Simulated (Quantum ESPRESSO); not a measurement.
# VSe: parallel and opposed starts

Aim: find out which collinear order of VSe costs least.

Program: Quantum ESPRESSO 7.5. Level of theory: LDA with U = 3.2 eV on V d (ortho-atomic projectors); plane waves with GBRV 1.5 LDA potentials, no spin-orbit coupling. Results are calculated unless marked as measured.

The database entry behind the starting cell is an old determination (1939), so it need not match the best structure at ambient conditions.

### Step 1. The starting structure

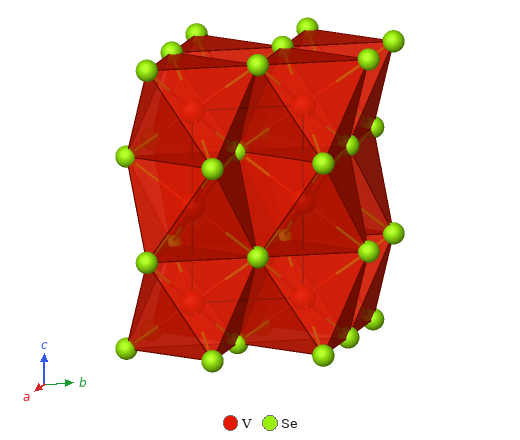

The starting structure, seen slightly off an axis (vanadium red, selenium green). Some periodic images of atoms are drawn too.

The cell comes from the Crystallography Open Database.

The settings of this session are cheaper than careful work needs (see the inputs), so it shows what such settings give, not the properties of the crystal.

### Step 2. Run 1, typed as ferro ++

The signs are those of the starting moments on the seeded atoms, the atoms that are given a moment.

pw.in reads:

```
&CONTROL
  calculation = 'scf'
  prefix = 'pwscf'
  outdir = './tmp'
  pseudo_dir = './pseudo'
  disk_io = 'nowf'
/
&SYSTEM
  ibrav = 0
  celldm(1) = 8
  nat = 4
  ntyp = 2
  ecutwfc = 24
  ecutrho = 288
  nbnd = 29
  occupations = 'smearing'
  smearing = 'fd'
  degauss = 0.00073499
  nspin = 2
  starting_magnetization(1) = 0.1538
  starting_magnetization(2) = 0
/
&ELECTRONS
  conv_thr = 8d-09
  electron_maxstep = 150
  mixing_beta = 0.3
/
ATOMIC_SPECIES
V      50.9415 v_lda_v1.4.uspp.F.UPF
Se     78.9710 se_lda_v1.uspp.F.UPF
CELL_PARAMETERS alat
   0.8461248723012    0.0000000000000    0.0000000000000
  -0.4230624361506    0.7327656341971    0.0000000000000
   0.0000000000000    0.0000000000000    1.4154048673447
ATOMIC_POSITIONS crystal
V       0.0000000000    0.0000000000    0.0000000000
V       0.0000000000    0.0000000000    0.5000000000
Se      0.3333333333    0.6666666667    0.2500000000
Se      0.6666666667    0.3333333333    0.7500000000
K_POINTS automatic
8 8 4 0 0 0
HUBBARD {ortho-atomic}
U V-3d 3.2000
```

Launch:

```sh
$ OMP_NUM_THREADS=1 mpirun -n 2 pw.x -nk 2 -in pw.in > pw.out
```

What it wrote:

```text
Program PWSCF v.7.5 starts

     Message from routine setup:
     using ibrav=0 with symmetry is DISCOURAGED, use correct ibrav instead

     K-points division:     npool     =       2
     Subspace diagonalization in iterative solution of the eigenvalue problem:

     G-vector sticks info
     --------------------
     sticks:   dense  smooth     PW     G-vecs:    dense   smooth      PW
     Sum         913     301     91                37081     7163    1285

     Using Slab Decomposition

     bravais-lattice index     =            0
     lattice parameter (alat)  =       8.0000  a.u.
     unit-cell volume          =     449.3143 (a.u.)^3
     number of atoms/cell      =            4
     number of atomic types    =            2
     number of electrons       =        38.00
     number of Kohn-Sham states=           29
     kinetic-energy cutoff     =      24.0000  Ry
     charge density cutoff     =     288.0000  Ry
     scf convergence threshold =      8.0E-09
     mixing beta               =       0.3000
     number of iterations used =            8  plain     mixing
     Exchange-correlation= SLA  PZ   NOGX NOGC
                           (   1   1   0   0   0   0   0)
     Hubbard projectors: ortho-atomic
     Hubbard parameters of DFT+U (Dudarev formulation) in eV:
     U(V-3d) =  3.2000

     Internal variables: lda_plus_u =T, lda_plus_u_kind = 0

     Internal variables: orbital_resolved =F, hub_pot_fix =F, apply_U = F

     celldm(1)=   8.000000  celldm(2)=   0.000000  celldm(3)=   0.000000
     celldm(4)=   0.000000  celldm(5)=   0.000000  celldm(6)=   0.000000

     crystal axes: (cart. coord. in units of alat)
               a(1) = (   0.846125   0.000000   0.000000 )
               a(2) = (  -0.423062   0.732766   0.000000 )
               a(3) = (   0.000000   0.000000   1.415405 )

     reciprocal axes: (cart. coord. in units 2 pi/alat)
               b(1) = (  1.181859  0.682346 -0.000000 )
               b(2) = (  0.000000  1.364693  0.000000 )
               b(3) = (  0.000000 -0.000000  0.706512 )

     PseudoPot. # 1 for V  read from file:
     v_lda_v1.4.uspp.F.UPF
     Pseudo is Ultrasoft + core correction, Zval = 13.0
     Generated by new atomic code, or converted to UPF format
     Using radial grid of  853 points,  6 beta functions with:
                l(1) =   0
                l(2) =   0
                l(3) =   1
                l(4) =   1
                l(5) =   2
                l(6) =   2
     Q(r) pseudized with  8 coefficients,  rinner =    1.100   1.100   1.100
                                                       1.100   1.100

     PseudoPot. # 2 for Se read from file:
     se_lda_v1.uspp.F.UPF
     Pseudo is Ultrasoft + core correction, Zval =  6.0
     Generated by new atomic code, or converted to UPF format
     Using radial grid of  877 points,  6 beta functions with:
                l(1) =   0
                l(2) =   0
                l(3) =   1
                l(4) =   1
                l(5) =   2
                l(6) =   2
     Q(r) pseudized with  8 coefficients,  rinner =    1.300   1.300   1.300
                                                       1.300   1.300

     atomic species   valence    mass     pseudopotential
     V                13.00    50.94150     V ( 1.00)
     Se                6.00    78.97100     Se( 1.00)

     Starting magnetic structure
     atomic species   magnetization
     V               0.154
     Se              0.000

     24 Sym. Ops., with inversion, found (12 have fractional translation)

   Cartesian axes

     site n.     atom                  positions (alat units)
         1        V      tau(   1) = (   0.0000000   0.0000000   0.0000000  )
         2        V      tau(   2) = (   0.0000000   0.0000000   0.7077024  )
         3        Se     tau(   3) = (  -0.0000000   0.4885104   0.3538512  )
         4        Se     tau(   4) = (   0.4230624   0.2442552   1.0615537  )

     number of k points=    30  Fermi-Dirac smearing, width (Ry)=  0.0007
                       cart. coord. in units 2pi/alat
        k(    1) = (   0.0000000   0.0000000   0.0000000), wk =   0.0039062
        k(    2) = (   0.0000000   0.0000000   0.1766279), wk =   0.0078125
        k(    3) = (   0.0000000   0.0000000  -0.3532558), wk =   0.0039062
        k(    4) = (   0.0000000   0.1705866   0.0000000), wk =   0.0234375
        k(    5) = (   0.0000000   0.1705866   0.1766279), wk =   0.0468750
        [... 25 further k-points ...]

     Dense  grid:    37081 G-vectors     FFT dimensions: (  40,  40,  64)

     Smooth grid:     7163 G-vectors     FFT dimensions: (  24,  24,  36)

     Check: negative core charge=   -0.000001
     Generating pointlists ...
     new r_m :   0.2488 (alat units)  1.9906 (a.u.) for type    1
     new r_m :   0.2488 (alat units)  1.9906 (a.u.) for type    2

     Initial potential from superposition of free atoms

     starting charge      37.9978, renormalised to      38.0000

     negative rho (up, down):  7.772E-04 5.673E-04

     STARTING HUBBARD OCCUPATIONS:

     =================== HUBBARD OCCUPATIONS ===================
     ------------------------ ATOM    1 ------------------------
     Tr[ns(  1)] (up, down, total) =   3.00000  0.00000  3.00000
     Atomic magnetic moment for atom   1 =   3.00000
     [... lines left out ...]
     ------------------------ ATOM    2 ------------------------
     Tr[ns(  2)] (up, down, total) =   3.00000  0.00000  3.00000
     Atomic magnetic moment for atom   2 =   3.00000
     [... lines left out ...]
     Number of occupied Hubbard levels =    6.0000

     Atomic wfc used for Hubbard projectors are orthogonalized

     Starting wfcs are   28 randomized atomic wfcs +    1 random wfcs

     Self-consistent Calculation

     iteration #  1     ecut=    24.00 Ry     beta= 0.30
     Davidson diagonalization with overlap
     ethr =  1.00E-02,  avg # of iterations =  4.3

     =================== HUBBARD OCCUPATIONS ===================
     ------------------------ ATOM    1 ------------------------
     Tr[ns(  1)] (up, down, total) =   3.54564  0.50022  4.04586
     Atomic magnetic moment for atom   1 =   3.04542
     [... lines left out ...]
     ------------------------ ATOM    2 ------------------------
     Tr[ns(  2)] (up, down, total) =   3.54564  0.50022  4.04586
     Atomic magnetic moment for atom   2 =   3.04542
     [... lines left out ...]
     Number of occupied Hubbard levels =    8.0917

     Threshold (ethr) on eigenvalues was too large:
     Diagonalizing with lowered threshold

     Davidson diagonalization with overlap
     ethr =  2.03E-04,  avg # of iterations =  3.0

     negative rho (up, down):  4.106E-04 1.014E-03

     total energy              =    -376.07561600 Ry
     estimated scf accuracy    <       0.07596792 Ry

     total magnetization       =     5.80 Bohr mag/cell
     absolute magnetization    =     6.15 Bohr mag/cell

     iteration #  2     ecut=    24.00 Ry     beta= 0.30
     Davidson diagonalization with overlap
     ethr =  2.00E-04,  avg # of iterations =  1.1

     negative rho (up, down):  1.864E-04 1.301E-03

     total energy              =    -376.10842684 Ry
     estimated scf accuracy    <       0.05348737 Ry

     total magnetization       =     5.87 Bohr mag/cell
     absolute magnetization    =     6.13 Bohr mag/cell

     iteration #  3     ecut=    24.00 Ry     beta= 0.30
     Davidson diagonalization with overlap
     ethr =  1.41E-04,  avg # of iterations =  1.1

     negative rho (up, down):  0.000E+00 3.235E-03

     total energy              =    -376.12880351 Ry
     estimated scf accuracy    <       0.03168232 Ry

     total magnetization       =     5.93 Bohr mag/cell
     absolute magnetization    =     6.18 Bohr mag/cell

     [... further iterations left out ...]

     iteration # 11     ecut=    24.00 Ry     beta= 0.30
     Davidson diagonalization with overlap
     ethr =  7.95E-09,  avg # of iterations =  2.4

     negative rho (up, down):  0.000E+00 4.690E-03

     total energy              =    -376.14573319 Ry
     estimated scf accuracy    <       0.00000080 Ry

     total magnetization       =     6.00 Bohr mag/cell
     absolute magnetization    =     6.16 Bohr mag/cell

     iteration # 12     ecut=    24.00 Ry     beta= 0.30
     Davidson diagonalization with overlap
     ethr =  2.10E-09,  avg # of iterations =  1.4

     negative rho (up, down):  0.000E+00 4.688E-03

     total energy              =    -376.14573410 Ry
     estimated scf accuracy    <       0.00000015 Ry

     total magnetization       =     6.00 Bohr mag/cell
     absolute magnetization    =     6.16 Bohr mag/cell

     iteration # 13     ecut=    24.00 Ry     beta= 0.30
     Davidson diagonalization with overlap
     ethr =  4.06E-10,  avg # of iterations =  1.3

     negative rho (up, down):  0.000E+00 4.690E-03

     total energy              =    -376.14573460 Ry
     estimated scf accuracy    <       0.00000006 Ry

     total magnetization       =     6.00 Bohr mag/cell
     absolute magnetization    =     6.16 Bohr mag/cell

     iteration # 14     ecut=    24.00 Ry     beta= 0.30
     Davidson diagonalization with overlap
     ethr =  1.49E-10,  avg # of iterations =  1.5

     negative rho (up, down):  0.000E+00 4.689E-03

     Magnetic moment per site  (integrated on atomic sphere of radius R)
     atom   1 (R=0.249)  charge= 11.1710  magn=  2.5027
     atom   2 (R=0.249)  charge= 11.1710  magn=  2.5027
     atom   3 (R=0.249)  charge=  4.0835  magn= -0.0233
     atom   4 (R=0.249)  charge=  4.0835  magn= -0.0233

     End of self-consistent calculation

     =================== HUBBARD OCCUPATIONS ===================
     ------------------------ ATOM    1 ------------------------
     Tr[ns(  1)] (up, down, total) =   3.44940  0.44488  3.89428
     Atomic magnetic moment for atom   1 =   3.00452
     [... lines left out ...]
     ------------------------ ATOM    2 ------------------------
     Tr[ns(  2)] (up, down, total) =   3.44940  0.44488  3.89428
     Atomic magnetic moment for atom   2 =   3.00452
     [... lines left out ...]
     Number of occupied Hubbard levels =    7.7886

     [... lines left out ...]
     the Fermi energy is    12.6224 ev

!    total energy              =    -376.14573501 Ry
     estimated scf accuracy    <          1.2E-09 Ry
     smearing contrib. (-TS)   =      -0.00000001 Ry
     internal energy E=F+TS    =    -376.14573500 Ry

     The total energy is F=E-TS. E is the sum of the following terms:
     one-electron contribution =    -134.54516174 Ry
     hartree contribution      =      84.37425183 Ry
     xc contribution           =     -98.14374433 Ry
     ewald contribution        =    -228.03800413 Ry
     Hubbard energy            =       0.20692337 Ry

     total magnetization       =     6.00 Bohr mag/cell
     absolute magnetization    =     6.16 Bohr mag/cell

     convergence has been achieved in  14 iterations

=------------------------------------------------------------------------------=
   JOB DONE.
=------------------------------------------------------------------------------=
```

Run time: 20 s. Hardware: 2 MPI ranks of Intel Xeon Platinum 8488C (Sapphire Rapids), shared host; peak memory 0.29 GiB.

Spin moment in the atom's sphere by atom:

```csv
atom,spin moment in the atom's sphere (μB)
V1,2.50
V2,2.50
Se3,-0.02
Se4,-0.02
```

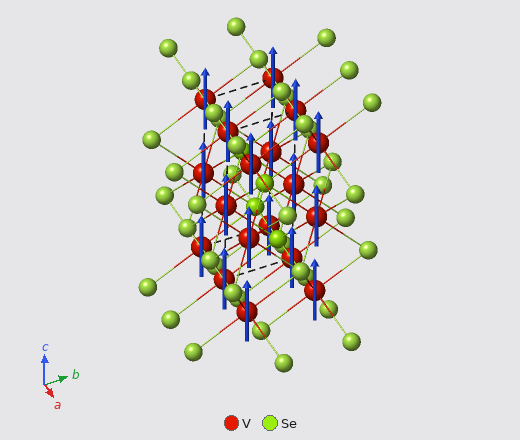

Spin moment in the atom's sphere as arrows, the longest 2.50 μB. Up and down stand for the sign. Arrows give size and sign along the axis of quantisation, drawn up and down the page. 2×1×1 cells are drawn. Some periodic images of atoms are drawn too.

Numbers from this step:

* smearing term TS: 9.60e-8 eV
* magnetization: 6 μB
* absolute magnetization: 6.155 μB
* final state: ferromagnetic

[end of part 1 of 3]

[Logs and program files are shortened in this print: banners, set-up blocks, solver, clock and traceback lines can be left out without a mark of their own.]

[Logs are printed without paths, hosts, clocks, repeated set-up lines and the standing remarks that a program may print on its own settings, such as how far it seeks lower states.]

[Hosts, paths, dates, database ids (printed as entryN), source tags and the programs' standing remarks are cut or masked in the printed files.]

[Where a cell is said to come from a database of computed structures, the database is the Materials Project.]
